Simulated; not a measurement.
# Bands of CsCl along high-symmetry lines

CsCl, cubic, space group Pm3̄m (No. 221); a = 4.123 Å. The plot shows bands computed with PBEsol (a plane-wave cutoff of 300 eV and 6 × 6 × 6 k-points). Dots are the computed points. Zero is the top of the valence band.

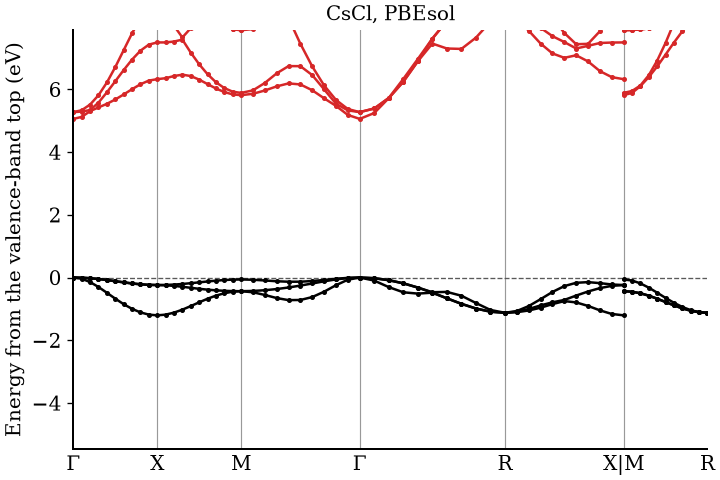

Both band edges lie at Γ on this path. The smallest gap on the path, 5.06 eV, is a vertical one to within 0.01 eV. The top valence bands (3 of them) reach down to −1.2 eV. Gaps from PBEsol tend to fall short of measured ones, often by a third or more. Spin–orbit coupling isn't included.

Measured cost: 5.8 s on 4 threads of Arm Neoverse V1, shared host (SCF, optical response and bands, PBEsol, CsCl, 2 atoms, k-mesh 6×6×6, cutoff 300 eV, dense mesh 8×8×8).
